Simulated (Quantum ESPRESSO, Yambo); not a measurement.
# CaS (Oldhamite): G0W0 with Yambo, start to end, part 3 of 3

Wanted: ground state, empty states, screening and self-energy for CaS (Oldhamite).

Quantum ESPRESSO 7.5 and Yambo 5.3.0; PBE and many-body steps on it, plane waves. Known limits of the many-body steps: not at the basis limit; coarse k mesh.

So far. Step 3 (Bands along the symmetry lines): The gap is 2.353 eV, as in the run before at this level. Step 4 (Empty states on the mesh, 4×4×4 mesh, 550 bands): On this mesh the gap is 2.353 eV.

The database entry behind the starting cell differs from later determinations by our own check (0.1 to 0.3 % short, probably kX units), so it need not match the best structure at ambient conditions.

## (6) Screening and self-energy, 4×4×4 mesh, 229 bands, screening to 231.3 eV

G0W0 replaces the xc potential by the self-energy, built once from these orbitals. Only a window of levels is corrected, while the sums run over the empty bands that the input names.

This step: G0W0 on PBE, plane waves, norm-conserving pseudopotentials.

The input, gw2.in:

```
HF_and_locXC
gw0
dyson
ppa
em1d
rim_cut
RandQpts= 1000000
RandGvec= 1 RL
EXXRLvcs= 56 Ry
VXCRLvcs= 224 Ry
Chimod= "HARTREE"
% BndsRnXp
 1 | 229 |
%
NGsBlkXp= 17 Ry
% LongDrXp
 1 | 1 | 1 |
%
% GbndRnge
 1 | 229 |
%
DysSolver= "n"
ExtendOut
PPAPntXp= 27.21138 eV
% QPkrange
 1 | 1 | 7 | 10 |
 7 | 7 | 7 | 10 |
%
```

The run is started by

```
OMP_NUM_THREADS=1 mpirun -n 4 yambo -F gw2.in -J gw2 -C gw2 > gw2.log
```

The log of the run:

```text
 Yambo, version 5.3.0

 [02] CORE Variables Setup
 =========================

  [... cell, symmetries and grids as in the set-up ...]

  [02.05] Energies & Occupations
  ==============================

  [X] === General ===
  [X] Electronic Temperature                        :  0.000000  0.000000 [eV K]
  [X] Bosonic    Temperature                        :  0.000000  0.000000 [eV K]
  [X] Finite Temperature mode                       : no
  [X] El. density                                   :  0.34814E+24 [cm-3]
  [X] Fermi Level                                   :  6.089354 [eV]

  [X] === Gaps and Widths ===
  [X] Conduction Band Min                           :  2.353334 [eV]
  [X] Valence Band Max                              :  0.000000 [eV]
  [X] Filled Bands                                  :   8
  [X] Empty Bands                                   :     9   550
  [X] Direct Gap                                    :  3.162367 [eV]
  [X] Direct Gap localized at k                     :   7
  [X] Indirect Gap                                  :  2.353334 [eV]
  [X] Indirect Gap between kpts                     :   1   7
  [X] Last valence band width                       :  1.553289 [eV]
  [X] 1st conduction band width                     :  2.871780 [eV]

 [03] Transferred momenta grid and indexing
 ==========================================

 IBZ Q-points                                      :   8
 BZ  Q-points                                      :   64

 K/Q-points units:
 rlu = crystal or reduced units; cc = cartesian coordinates; iku = interal k-units

 Q [1]          [rlu]:  0.000000  0.000000  0.000000
 Q [2]          [rlu]: -0.43180E-17 -0.43180E-17  0.25000
 Q [3]          [rlu]:  0.86360E-17  0.86360E-17 -0.50000
 Q [4]          [rlu]:  0.55933E-16  0.25000      0.25000
 Q [5]          [rlu]:  0.31078E-16  0.25000      0.50000
 Q [6]          [rlu]:  0.36392E-16  0.25000     -0.25000
 Q [7]          [rlu]: -0.11187E-15 -0.50000     -0.50000
 Q [8]          [rlu]:  0.250000 -0.500000 -0.250000

 [04] Coloumb potential Random Integration (RIM)
 ===============================================

  [04.01] RIM initialization
  ==========================

  * Diagonal components only detected *

  8 x (sBL volume)        :  0.099975 [a.u.]
  sBZ random points       :  1000000
  Points outside the sBZ  :   7987327
  RL volume               :  0.799802 [a.u.]
  Integrated volume       :  0.801071 [a.u.]

  [04.02] RIM integrals
  =====================

  Gamma point sphere radius             :  0.084188 [a.u.]
  Points outside the sphere             :   799513
  [Int_sBZ(q=0) 1/q^2]*(Vol_sBZ)^(-1/3) =:  7.764325
                                 should be <:  7.795600

  Summary of Coulomb integrals for non-metallic bands |Q|[au] RIM/Bare

  Q [1] 0.100000E-4 0.995988 * Q [2] 0.253206 1.066027
  Q [4] 0.292378 1.065367 * Q [6] 0.413484 1.027704
  Q [5] 0.484853 1.020621 * Q [3] 0.506413 1.018189
  Q [7] 0.584755 1.014680 * Q [8] 0.653776 1.011664

 [WARNING] [Xp] User bands 1-229 break level degeneracy

 [05] Dipoles
 ============

  [05.01] Setup: observables and procedures
  =========================================

 [06] Dynamic Dielectric Matrix (PPA)
 ====================================

 [WR./gw2//ndb.pp]---------------------------------------------------------------
  Brillouin Zone Q/K grids (IBZ/BZ)                :    8   64    8   64
  RL vectors                                       :  2733 [WF]
  Coulomb cutoff potential                         : none
  Electronic Temperature                           :  0.000000 [K]
  Bosonic    Temperature                           :  0.000000 [K]
  PPA    diel. fun.  energies                      : Perdew, Burke & Ernzerhof(X)+Perdew, Burke & Ernzerhof(C)
  wavefunctions                                    : Perdew, Burke & Ernzerhof(X)+Perdew, Burke & Ernzerhof(C)
  Global Gauge                                     : length
  X matrix size                                    :   387
  X band range                                     :    1  229
  X e/h energy range                               : -1.000000 -1.000000 [eV]
  X Time ordering                                  : R
  X Hxc Kernel                                     : HARTREE
  X Drude frequency                                :  0.000000  0.000000
  X poles                                          :  100.0000 [o/o]
  RL vectors in the sum                            :  2733
  [r,Vnl] included                                 : yes
  Field direction                                  :  0.577350E-5  0.577350E-5  0.577350E-5
  BZ energy Double Grid                            : no
  BZ energy DbGd points                            : 0
  BZ Q point size factor                           : -1.000000
  X Optical Averaged directions                    : none

 [07] Local Exchange-Correlation + Non-Local Fock
 ================================================

 [VXC] Plane waves :  17477
 [EXS] Plane waves :  2229

 QP @ state[ 1 ] K range:  1  1
 QP @ state[ 1 ] b range:   7  10
 QP @ state[ 2 ] K range:   7   7
 QP @ state[ 2 ] b range:   7  10

 [xc] Functional : Perdew, Burke & Ernzerhof(X)+Perdew, Burke & Ernzerhof(C)
 [xc] LIBXC used to calculate xc functional
  PP Number of Atomic Species                      :  2
  NLCC RL compoments                               :  17477
  PP Number of Atomic Species                      :  2
  NLCC RL compoments                               :  17477

 [xc] E_xc :  -7.463491 [Ha]
      E_xc :  -14.92698 [Ry]

  Local XC kind (lXC) : Perdew, Burke & Ernzerhof(X)+Perdew, Burke & Ernzerhof(C)
  Non-Local XC kind (nlXC) : Hartree-Fock

  Corrections @ K [1] :  [eV]
 <7|nlXC|7> = -16.10279 -0.15358E-17 <7|lXC|7> = -13.12456 -0.18882E-15
 <8|nlXC|8> = -16.10282 -0.13740E-16 <8|lXC|8> = -13.12456  0.000000
 <9|nlXC|9> = -6.219997  0.15698E-17 <9|lXC|9> = -12.19886 -0.47204E-16
 <10|nlXC|10> = -6.219907  0.75760E-18 <10|lXC|10> = -12.19886  0.000000

  Corrections @ K [7] :  [eV]
 <7|nlXC|7> = -15.99165  0.25783E-16 <7|lXC|7> = -12.64876  0.000000
 <8|nlXC|8> = -15.99153  0.24339E-16 <8|lXC|8> = -12.64876  0.000000
 <9|nlXC|9> = -5.458618  0.32078E-18 <9|lXC|9> = -10.19978  0.000000
 <10|nlXC|10> = -8.160663  0.57705E-18 <10|lXC|10> = -15.05940  0.000000

 [08] Dyson equation: Newton solver
 ==================================

  [08.01] G0W0 (W PPA)
  ====================

  [  GW  ] Bands range     :    1  229
  [GW/PPA] G damping       :  0.100000 [eV]

  QP @ state[ 1 ] K range:  1  1
  QP @ state[ 1 ] b range:   7  10
  QP @ state[ 2 ] K range:   7   7
  QP @ state[ 2 ] b range:   7  10

   Sc/G bands                                       :    1  229
   Sc/G damping                                     :  0.100000 ev
   Sc bands terminator                              : no
   Sx RL components                                 :  2229

   QP @ state[ 1 ] K range                          :  1  1
   QP @ state[ 1 ] b range                          :   7  10
   QP @ state[ 2 ] K range                          :   7   7
   QP @ state[ 2 ] b range                          :   7  10
   GF energies kind                                 : Perdew, Burke & Ernzerhof(X)+Perdew, Burke & Ernzerhof(C)
   GF WF`s kind                                     : Perdew, Burke & Ernzerhof(X)+Perdew, Burke & Ernzerhof(C)
   Xs energies kind                                 : Perdew, Burke & Ernzerhof(X)+Perdew, Burke & Ernzerhof(C)
   Xs WF`s kind                                     : Perdew, Burke & Ernzerhof(X)+Perdew, Burke & Ernzerhof(C)

 [11] Game Over & Game summary
```

This step gave:

```yaml
g0w0_gap_on_the_points_computed: 4.296 eV
starting_gap_on_the_mesh: 2.353 eV
k_of_the_valence_top: 0, 0, 0
k_of_the_conduction_bottom: 0, -0.5, -0.5
least_direct_g0w0_gap_on_the_computed_points: 5.188 eV
z_at_the_valence_top: 0.7889
z_at_the_conduction_bottom: 0.8242
```

The gap on the mesh goes from 2.35 eV to 4.30 eV, a correction of +1.94 eV.

Limits: finite bands, cutoff and mesh; coarse k mesh. v1 is the top filled band, c1 the lowest empty one. The levels before and after the correction (eV, zero at the valence-band top of each column):

```
           conduction bottom  valence top
Kohn-Sham               2.35         0.00
     G0W0               4.30         0.00
```

```
                         level  energy (eV)
Kohn-Sham              Γ v2-v1        0.000
Kohn-Sham              Γ c1-c2        4.163
Kohn-Sham  (0 -0.5 -0.5) v2-v1       -0.809
Kohn-Sham     (0 -0.5 -0.5) c1        2.353
Kohn-Sham     (0 -0.5 -0.5) c2        5.600
     G0W0              Γ v2-v1        0.000
     G0W0              Γ c1-c2        6.585
     G0W0  (0 -0.5 -0.5) v2-v1       -0.892
     G0W0     (0 -0.5 -0.5) c1        4.296
     G0W0     (0 -0.5 -0.5) c2        8.527
```

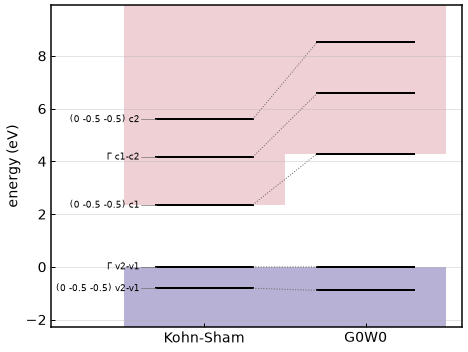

Levels before and after the correction. Shaded: valence and conduction bands.

## (7) Where the time went

Times are wall times on the hardware named with each run, good to a factor of about two.

```
                          step     time  memory (GiB)
                  ground state    5.8 s          0.24
bands along the symmetry lines    5.7 s          0.22
      empty states on the mesh     58 s          0.81
```

## (8) Outcome

```yaml
pbe_gap: 2.35 eV, indirect
g0w0_gap_on_the_mesh: 4.30 eV
gw_settings: 4×4×4 mesh, 229 bands, screening to 231.3 eV, Godby-Needs plasmon pole
known_limits: not at the basis limit; coarse k mesh
```

In words: G0W0 moves the gap on the mesh from 2.35 eV to 4.30 eV (+1.94 eV), with Z of 0.79 and 0.82 at the edges. Only 2 of the mesh's irreducible points were corrected, so a valley elsewhere could overtake. The dearest step here is «screening and self-energy». Bands and cutoff are finite, so the gap is not at the basis limit. The miss can reach some tenths of an eV and take either sign; the mesh is an error of its own. In the G0W0 run levels were corrected at 2 k points alone, so a gap called «on the mesh» is the least over those, and an edge elsewhere would be missed. The 4×4×4 mesh is coarse for this cell, which bears on the long-range parts of exchange and screening.

[Paths, hosts, dates, memory and timing lines, banners, echoed tables and standing remarks are left out of the program output.]

[Logs are printed without paths, hosts, clocks, repeated set-up lines and the standing remarks that a program may print on its own settings, such as how far it seeks lower states.]

[Runs of the session that timed out or met a known fault of the program may be left out.]

[Hosts, paths, dates, database ids (printed as entryN), source tags and the programs' standing remarks are cut or masked in the printed files.]
